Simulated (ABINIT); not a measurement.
# CaF2 (Fluorite): making up for missing bands, part 2 of 2

Wanted: gap and time of CaF2 (Fluorite) with truncated and completed band sums.

ABINIT 10.8.3; PBE and many-body steps on it, plane waves. Known limits of the many-body steps: not at the basis limit.

So far. Step 3 (Screening, 6×6×6 mesh, 133 bands, screening to 190.5 eV): Local fields lower ε∞ by 8 %. Step 4 (133 bands): The gap on the mesh goes from 7.33 eV to 10.30 eV, a correction of +2.97 eV.

### Step 6. 22 bands

This step: G0W0 on PBE, plane waves, norm-conserving pseudopotentials.

run.abi reads:

```
acell 3*1.0 Angstrom
rprim 
  0.000000000000 2.731000000000 2.731000000000
  2.731000000000 0.000000000000 2.731000000000
  2.731000000000 2.731000000000 -0.000000000000
ntypat 2
znucl 20 9
natom 3
typat 1 2 2
xred 
  0.000000000000 0.000000000000 0.000000000000
  0.250000000000 0.250000000000 0.250000000000
  0.750000000000 0.750000000000 0.750000000000
pp_dirpath "pseudos"
pseudos "Ca.upf, F.upf"
ecut 36
ngkpt 6 6 6
nshiftk 1
shiftk 0 0 0
kptopt 1
chksymbreak 0
istwfk *1
occopt 1
irdwfk 1
optdriver 4
nband 22
gwcalctyp 0
ecutsigx 36
symsigma 1
nkptgw 2
kptgw 
  0.5000000000 0.5000000000 0.0000000000
  0.0000000000 0.0000000000 0.0000000000
bdgw 
  10 14
  10 15
ecuteps 7
irdscr 1
ppmodel 1
indata_prefix "in"
outdata_prefix "out"
tmpdata_prefix "tmp"
```

Started as:

```console
$ OMP_NUM_THREADS=1 mpirun -n 4 abinit run.abi > log
```

Log:

```text
.Version 10.8.3 of ABINIT. v10.8.2 released Aug 2026.

 Symmetries : space group Fm -3 m (#225); Bravais cF (face-center cubic)
[... echo of the input left out ...]
== DATASET  1 ==================================================================
-   mpi_nproc: 4, omp_nthreads: 1 (-1 if OMP is not activated)

--- !DatasetInfo
iteration_state: {dtset: 1, }
dimensions: {natom: 3, nkpt: 16, mband: 22, nsppol: 1, nspinor: 1, nspden: 1, mpw: 2874, }
cutoff_energies: {ecut:  36.0, pawecutdg:  -1.0, }
electrons: {nelect:   2.40000000E+01, charge:   0.00000000E+00, occopt:   1.00000000E+00, tsmear:   1.00000000E-02, }

 SIGMA: Calculation of the GW corrections

 Based on a program developped by R.W. Godby, V. Olevano, G. Onida, and L. Reining.
 Incorporated in ABINIT by V. Olevano, G.-M. Rignanese, and M. Torrent.
.Using double precision arithmetic ; gwpc =  8

[... cell and pseudopotentials left out ...]
--------------------------------------------------------------------------------

 ==== K-mesh for the wavefunctions ====
 Number of points in the irreducible wedge :    16
[... list of points left out ...]
 Together with 48 symmetry operations and time-reversal symmetry
 yields   216 points in the full Brillouin Zone.

 ==== Q-mesh for screening function ====
 Number of points in the irreducible wedge :    16
[... list of points left out ...]
 Together with 48 symmetry operations and time-reversal symmetry
 yields   216 points in the full Brillouin Zone.

 vcoul_init : cutoff-mode = AUXILIARY_FUNCTION
 q-points for optical limit:   1
     1)      0.000010    0.000020    0.000030
 setmesh: FFT mesh size selected  =    40x   40x   40
          total number of points  =        64000

 Number of electrons calculated from density =   24.0000; Expected =   24.0000
[...]
number of omega for Sigma on real axis              0
 max omega for Sigma on real axis  [eV]           0.00
 zcut for avoiding poles [eV]                     0.10

 EPSILON^-1 parameters (SCR file):
 dimension of the eps^-1 matrix on file            259
 dimension of the eps^-1 matrix used               259
 number of plane-waves for wavefunctions          2741
 number of bands                                    22
 number of q-points in IBZ                          16
 number of frequencies                               2
 number of real frequencies                          1
 number of imag frequencies                          1

 matrix elements of self-energy operator (all in [eV])

 Perturbative Calculation

--- !SelfEnergy_ee
iteration_state: {dtset: 1, }
kpoint     : [   0.500,    0.500,    0.000, ]
spin       : 1
KS_gap     :    8.145
QP_gap     :   13.445
Delta_QP_KS:    5.301
data: !SigmaeeData |
     Band     E0 <VxcDFT>   SigX SigC(E0)      Z dSigC/dE  Sig(E)    E-E0       E
       10   0.851 -22.573 -30.137   5.262   0.802  -0.248 -24.418  -1.846  -0.994
       11   0.851 -22.573 -30.137   5.262   0.802  -0.248 -24.418  -1.846  -0.994
       12   1.210 -23.182 -30.767   5.324   0.802  -0.247 -24.996  -1.814  -0.604
[...]
--- !SelfEnergy_ee
iteration_state: {dtset: 1, }
kpoint     : [   0.000,    0.000,    0.000, ]
spin       : 1
KS_gap     :    7.585
QP_gap     :   11.371
Delta_QP_KS:    3.786
data: !SigmaeeData |
     Band     E0 <VxcDFT>   SigX SigC(E0)      Z dSigC/dE  Sig(E)    E-E0       E
[...]
14  10.399 -14.763  -7.265  -2.337   0.877  -0.140 -10.235   4.528  14.927
       15  10.399 -14.763  -7.265  -2.337   0.877  -0.140 -10.235   4.528  14.927

== END DATASET(S) ==============================================================
================================================================================

 -outvars: echo values of variables after computation  --------
           etotal      0.0000000000E+00
            nband          22
             nkpt          16
          spgroup         225
 [... the other variables as echoed above ...]

 Calculation completed.
```

It took 8.2 s on 4 MPI ranks of Arm Neoverse V1, shared host; peak memory 1.1 GiB; 32 s of CPU time.

Numbers from this step:

- G0W0 gap on the points computed: 11.06 eV
- starting gap on the mesh: 7.332 eV
- k of the valence top: 0.5, 0.5, 0
- k of the conduction bottom: 0, 0, 0
- Z at the valence top: 0.802
- Z at the conduction bottom: 0.897
- least direct G0W0 gap on the computed points: 11.37 eV

Against G0W0 in ABINIT (6×6×6 mesh, 133 bands, screening to 190.5 eV, Godby-Needs plasmon pole), the gap moves by +0.759 eV.

### Step 7. Screening, 6×6×6 mesh, 22 bands, screening to 190.5 eV

This step: RPA screening on PBE, plane waves, norm-conserving pseudopotentials.

Changes to run.abi since step 6:

```diff
@@ -24,17 +24,10 @@
 irdwfk 1
-optdriver 4
+optdriver 3
 nband 22
-gwcalctyp 0
-ecutsigx 36
-symsigma 1
-nkptgw 2
-kptgw 
-  0.5000000000 0.5000000000 0.0000000000
-  0.0000000000 0.0000000000 0.0000000000
-bdgw 
-  10 14
-  10 15
 ecuteps 7
-irdscr 1
-ppmodel 1
+inclvkb 2
+awtr 1
+symchi 1
+gwcomp 1
+gwencomp 1.5
 indata_prefix "in"
```

Log:

```text
.Version 10.8.3 of ABINIT. v10.8.2 released Aug 2026.

 Symmetries : space group Fm -3 m (#225); Bravais cF (face-center cubic)
[... echo of the input left out ...]
== DATASET  1 ==================================================================
-   mpi_nproc: 4, omp_nthreads: 1 (-1 if OMP is not activated)

--- !DatasetInfo
iteration_state: {dtset: 1, }
dimensions: {natom: 3, nkpt: 16, mband: 22, nsppol: 1, nspinor: 1, nspden: 1, mpw: 2874, }
cutoff_energies: {ecut:  36.0, pawecutdg:  -1.0, }
[...]
--------------------------------------------------------------------------------
[... chi0 elements left out ...]
 For q-point:  0.000010 0.000020 0.000030
  dielectric constant =   1.9962
  dielectric constant without local fields =   2.1138

  Average fulfillment of the sum rule on Im[epsilon] for q-point    1 :     85.02  [%]
[... wings left out ...]
  q-point number  2        q = ( 0.166667, 0.000000, 0.000000) [r.l.u.]
--------------------------------------------------------------------------------
[... chi0 elements left out ...]
  Average fulfillment of the sum rule on Im[epsilon] for q-point    2 :    106.30  [%]

 [... 14 further q-points ...]
```

It took 2.2 min on 4 MPI ranks; peak memory 0.97 GiB; 8.9 min of CPU time.

This step gave:

```
ε∞ with local fields, on this mesh, along the program's q direction : 1.996
the same without local fields                                       : 2.114
plasma frequency                                                    : 28.50 eV
plane waves in the screening matrix                                 : 259
```

### Step 8. 22 bands, completed

This step: G0W0 on PBE, plane waves, norm-conserving pseudopotentials.

Changes to run.abi since step 7:

```diff
@@ -24,8 +24,17 @@
 irdwfk 1
-optdriver 3
+optdriver 4
 nband 22
+gwcalctyp 0
+ecutsigx 36
+symsigma 1
+nkptgw 2
+kptgw 
+  0.5000000000 0.5000000000 0.0000000000
+  0.0000000000 0.0000000000 0.0000000000
+bdgw 
+  10 14
+  10 15
 ecuteps 7
-inclvkb 2
-awtr 1
-symchi 1
+irdscr 1
+ppmodel 1
 gwcomp 1
```

Log:

```text
.Version 10.8.3 of ABINIT. v10.8.2 released Aug 2026.

 Symmetries : space group Fm -3 m (#225); Bravais cF (face-center cubic)
[... echo of the input left out ...]
== DATASET  1 ==================================================================
-   mpi_nproc: 4, omp_nthreads: 1 (-1 if OMP is not activated)

--- !DatasetInfo
iteration_state: {dtset: 1, }
dimensions: {natom: 3, nkpt: 16, mband: 22, nsppol: 1, nspinor: 1, nspden: 1, mpw: 2874, }
cutoff_energies: {ecut:  36.0, pawecutdg:  -1.0, }
[...]
Band     E0 <VxcDFT>   SigX SigC(E0)      Z dSigC/dE  Sig(E)    E-E0       E
[...]
14  10.399 -14.763  -7.265  -4.399   0.891  -0.122 -12.002   2.761  13.160
       15  10.399 -14.763  -7.265  -4.399   0.891  -0.122 -12.002   2.761  13.160

== END DATASET(S) ==============================================================
================================================================================

 -outvars: echo values of variables after computation  --------
           etotal      0.0000000000E+00
            nband          22
             nkpt          16
          spgroup         225
 [... the other variables as echoed above ...]

 Calculation completed.
```

It took 8.7 s on 4 MPI ranks; peak memory 1.1 GiB; 34 s of CPU time.

This step gave:

```
G0W0 gap on the points computed              : 11.24 eV
starting gap on the mesh                     : 7.332 eV
k of the valence top                         : 0.5, 0.5, 0
k of the conduction bottom                   : 0, 0, 0
least direct G0W0 gap on the computed points : 11.53 eV
```

Against G0W0 in ABINIT (6×6×6 mesh, 133 bands, screening to 190.5 eV, Godby-Needs plasmon pole), the gap moves by +0.941 eV.

### Step 9. Screening, 6×6×6 mesh, 54 bands, screening to 190.5 eV

This step: RPA screening on PBE, plane waves, norm-conserving pseudopotentials.

Changes to run.abi since step 8:

```diff
@@ -24,19 +24,8 @@
 irdwfk 1
-optdriver 4
-nband 22
-gwcalctyp 0
-ecutsigx 36
-symsigma 1
-nkptgw 2
-kptgw 
-  0.5000000000 0.5000000000 0.0000000000
-  0.0000000000 0.0000000000 0.0000000000
-bdgw 
-  10 14
-  10 15
+optdriver 3
+nband 54
 ecuteps 7
-irdscr 1
-ppmodel 1
-gwcomp 1
-gwencomp 1.5
+inclvkb 2
+awtr 1
+symchi 1
 indata_prefix "in"
```

Log:

```text
.Version 10.8.3 of ABINIT. v10.8.2 released Aug 2026.

 Symmetries : space group Fm -3 m (#225); Bravais cF (face-center cubic)
[... echo of the input left out ...]
== DATASET  1 ==================================================================
-   mpi_nproc: 4, omp_nthreads: 1 (-1 if OMP is not activated)

--- !DatasetInfo
iteration_state: {dtset: 1, }
dimensions: {natom: 3, nkpt: 16, mband: 54, nsppol: 1, nspinor: 1, nspden: 1, mpw: 2874, }
cutoff_energies: {ecut:  36.0, pawecutdg:  -1.0, }
[...]
--------------------------------------------------------------------------------
[... chi0 elements left out ...]
 For q-point:  0.000010 0.000020 0.000030
  dielectric constant =   2.1682
  dielectric constant without local fields =   2.3417

  Average fulfillment of the sum rule on Im[epsilon] for q-point    1 :     41.06  [%]
[... wings left out ...]
  q-point number  2        q = ( 0.166667, 0.000000, 0.000000) [r.l.u.]
--------------------------------------------------------------------------------
[... chi0 elements left out ...]
  Average fulfillment of the sum rule on Im[epsilon] for q-point    2 :     60.75  [%]

 [... 14 further q-points ...]
```

It took 99 s on 4 MPI ranks; peak memory 1.1 GiB.

Numbers from this step:

| Property | Result |
| --- | --- |
| ε∞ with local fields, on this mesh, along the program's q direction | 2.168 |
| the same without local fields | 2.342 |
| plasma frequency | 28.50 eV |
| plane waves in the screening matrix | 259 |

### Step 10. 54 bands

This step: G0W0 on PBE, plane waves, norm-conserving pseudopotentials.

Changes to run.abi since step 9:

```diff
@@ -24,8 +24,17 @@
 irdwfk 1
-optdriver 3
+optdriver 4
 nband 54
+gwcalctyp 0
+ecutsigx 36
+symsigma 1
+nkptgw 2
+kptgw 
+  0.5000000000 0.5000000000 0.0000000000
+  0.0000000000 0.0000000000 0.0000000000
+bdgw 
+  10 14
+  10 15
 ecuteps 7
-inclvkb 2
-awtr 1
-symchi 1
+irdscr 1
+ppmodel 1
 indata_prefix "in"
```

Log:

```text
.Version 10.8.3 of ABINIT. v10.8.2 released Aug 2026.

 Symmetries : space group Fm -3 m (#225); Bravais cF (face-center cubic)
[... echo of the input left out ...]
== DATASET  1 ==================================================================
-   mpi_nproc: 4, omp_nthreads: 1 (-1 if OMP is not activated)

--- !DatasetInfo
iteration_state: {dtset: 1, }
dimensions: {natom: 3, nkpt: 16, mband: 54, nsppol: 1, nspinor: 1, nspden: 1, mpw: 2874, }
cutoff_energies: {ecut:  36.0, pawecutdg:  -1.0, }
[...]
Band     E0 <VxcDFT>   SigX SigC(E0)      Z dSigC/dE  Sig(E)    E-E0       E
[...]
14  10.399 -14.763  -7.265  -3.412   0.876  -0.142 -11.185   3.578  13.977
       15  10.399 -14.763  -7.265  -3.412   0.876  -0.142 -11.185   3.578  13.977

== END DATASET(S) ==============================================================
================================================================================

 -outvars: echo values of variables after computation  --------
           etotal      0.0000000000E+00
            nband          54
             nkpt          16
          spgroup         225
 [... the other variables as echoed above ...]

 Calculation completed.
```

Wall time 15 s (4 MPI ranks); peak memory 1.1 GiB.

Numbers from this step:

* G0W0 gap on the points computed: 10.25 eV
* starting gap on the mesh: 7.332 eV
* k of the valence top: 0.5, 0.5, 0
* k of the conduction bottom: 0, 0, 0
* least direct G0W0 gap on the computed points: 10.58 eV

Against G0W0 in ABINIT (6×6×6 mesh, 133 bands, screening to 190.5 eV, Godby-Needs plasmon pole), the gap moves by −0.054 eV.

### Step 11. Screening, 6×6×6 mesh, 54 bands, screening to 190.5 eV

This step: RPA screening on PBE, plane waves, norm-conserving pseudopotentials.

Changes to run.abi since step 10:

```diff
@@ -24,17 +24,10 @@
 irdwfk 1
-optdriver 4
+optdriver 3
 nband 54
-gwcalctyp 0
-ecutsigx 36
-symsigma 1
-nkptgw 2
-kptgw 
-  0.5000000000 0.5000000000 0.0000000000
-  0.0000000000 0.0000000000 0.0000000000
-bdgw 
-  10 14
-  10 15
 ecuteps 7
-irdscr 1
-ppmodel 1
+inclvkb 2
+awtr 1
+symchi 1
+gwcomp 1
+gwencomp 2
 indata_prefix "in"
```

Log:

```text
.Version 10.8.3 of ABINIT. v10.8.2 released Aug 2026.

 Symmetries : space group Fm -3 m (#225); Bravais cF (face-center cubic)
[... echo of the input left out ...]
== DATASET  1 ==================================================================
-   mpi_nproc: 4, omp_nthreads: 1 (-1 if OMP is not activated)

--- !DatasetInfo
iteration_state: {dtset: 1, }
dimensions: {natom: 3, nkpt: 16, mband: 54, nsppol: 1, nspinor: 1, nspden: 1, mpw: 2874, }
cutoff_energies: {ecut:  36.0, pawecutdg:  -1.0, }
[...]
--------------------------------------------------------------------------------
[... chi0 elements left out ...]
 For q-point:  0.000010 0.000020 0.000030
  dielectric constant =   2.1720
  dielectric constant without local fields =   2.3417

  Average fulfillment of the sum rule on Im[epsilon] for q-point    1 :     96.70  [%]
[... wings left out ...]
  q-point number  2        q = ( 0.166667, 0.000000, 0.000000) [r.l.u.]
--------------------------------------------------------------------------------
[... chi0 elements left out ...]
  Average fulfillment of the sum rule on Im[epsilon] for q-point    2 :     98.73  [%]

 [... 14 further q-points ...]
```

Run time: 3.4 min. Hardware: 4 MPI ranks; peak memory 1.2 GiB; 14 min of CPU time.

Numbers from this step:

```
ε∞ with local fields, on this mesh, along the program's q direction : 2.172
the same without local fields                                       : 2.342
plasma frequency                                                    : 28.50 eV
plane waves in the screening matrix                                 : 259
```

### Step 12. 54 bands, completed

This step: G0W0 on PBE, plane waves, norm-conserving pseudopotentials.

Changes to run.abi since step 11:

```diff
@@ -24,8 +24,17 @@
 irdwfk 1
-optdriver 3
+optdriver 4
 nband 54
+gwcalctyp 0
+ecutsigx 36
+symsigma 1
+nkptgw 2
+kptgw 
+  0.5000000000 0.5000000000 0.0000000000
+  0.0000000000 0.0000000000 0.0000000000
+bdgw 
+  10 14
+  10 15
 ecuteps 7
-inclvkb 2
-awtr 1
-symchi 1
+irdscr 1
+ppmodel 1
 gwcomp 1
```

Log:

```text
.Version 10.8.3 of ABINIT. v10.8.2 released Aug 2026.

 Symmetries : space group Fm -3 m (#225); Bravais cF (face-center cubic)
[... echo of the input left out ...]
== DATASET  1 ==================================================================
-   mpi_nproc: 4, omp_nthreads: 1 (-1 if OMP is not activated)

--- !DatasetInfo
iteration_state: {dtset: 1, }
dimensions: {natom: 3, nkpt: 16, mband: 54, nsppol: 1, nspinor: 1, nspden: 1, mpw: 2874, }
cutoff_energies: {ecut:  36.0, pawecutdg:  -1.0, }
[...]
Band     E0 <VxcDFT>   SigX SigC(E0)      Z dSigC/dE  Sig(E)    E-E0       E
[...]
14  10.399 -14.763  -7.265  -4.338   0.877  -0.140 -11.991   2.772  13.172
       15  10.399 -14.763  -7.265  -4.338   0.877  -0.140 -11.991   2.772  13.172

== END DATASET(S) ==============================================================
================================================================================

 -outvars: echo values of variables after computation  --------
           etotal      0.0000000000E+00
            nband          54
             nkpt          16
          spgroup         225
 [... the other variables as echoed above ...]

 Calculation completed.
```

Wall time 16 s (4 MPI ranks); peak memory 1.1 GiB.

This step gave:

| Item | Value |
| --- | --- |
| G0W0 gap on the points computed | 10.60 eV |
| starting gap on the mesh | 7.332 eV |
| k of the valence top | 0.5, 0.5, 0 |
| k of the conduction bottom | 0, 0, 0 |
| least direct G0W0 gap on the computed points | 10.90 eV |

Against G0W0 in ABINIT (6×6×6 mesh, 133 bands, screening to 190.5 eV, Godby-Needs plasmon pole), the gap moves by +0.293 eV.

### Step 13. The runs together

Times are wall times on 4 MPI ranks of Arm Neoverse V1, shared host, good to a factor of about two. A run's time includes the screening step that it read.

```csv
run,mesh,bands,screening cutoff (eV),DFT gap (eV),gap on the mesh (eV),direct (eV),ε∞ used,time
133 bands,6×6×6,133,190.5,7.332,10.302,10.623,2.18,5 min
22 bands,6×6×6,22,190.5,7.332,11.061,11.372,1.98,37 s
"22 bands, completed",6×6×6,22,190.5,7.332,11.243,11.532,2.00,2.4 min
54 bands,6×6×6,54,190.5,7.332,10.248,10.575,2.17,1.9 min
"54 bands, completed",6×6×6,54,190.5,7.332,10.595,10.904,2.17,3.7 min
```

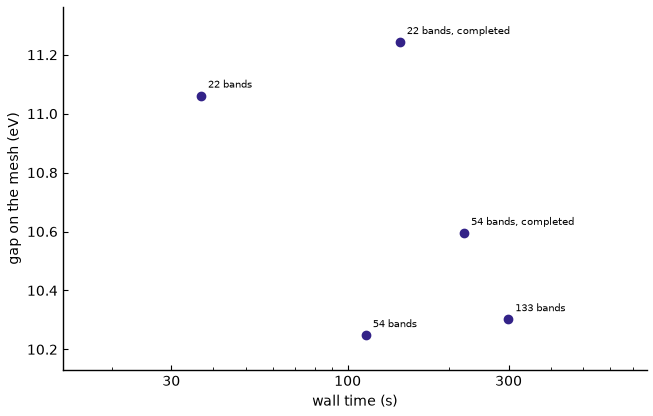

Result against wall time.

### Step 14. Outcome

| Item | Value |
| --- | --- |
| 133 bands | 10.302 eV |
| 22 bands | 11.061 eV |
| 22 bands, completed | 11.243 eV |
| 54 bands | 10.248 eV |
| 54 bands, completed | 10.595 eV |

What this shows: 22 bands: +0.759 eV against 133 bands. 22 bands, completed: +0.941 eV against 133 bands. 54 bands: −0.054 eV against 133 bands. 54 bands, completed: +0.293 eV against 133 bands. The row with most bands is itself short of the limit, so it is no exact reference, and agreement of a truncated run with it can be a cancellation between the edges. In the G0W0 runs levels were corrected at 2 k points alone, so a gap called «on the mesh» is the least over those, and an edge elsewhere would be missed.

[Paths, hosts, dates, memory and timing lines, banners, echoed tables and standing remarks are left out of the program output.]

[Logs are printed without paths, hosts, clocks, repeated set-up lines and the standing remarks that a program may print on its own settings, such as how far it seeks lower states.]

[Runs of the session that timed out or met a known fault of the program may be left out.]

[Hosts, paths, dates, database ids (printed as entryN), source tags and the programs' standing remarks are cut or masked in the printed files.]

[G0W0 gaps are taken among the corrected bands and points alone; a level outside them can change the order at an edge.]

[Where the unnamed code stands beside ABINIT at settings called matched, ABINIT's density can come from a denser mesh and the files from another edition; pairs whose starting gaps differed by over 0.03 eV were left out, so agreement reads better than it is.]
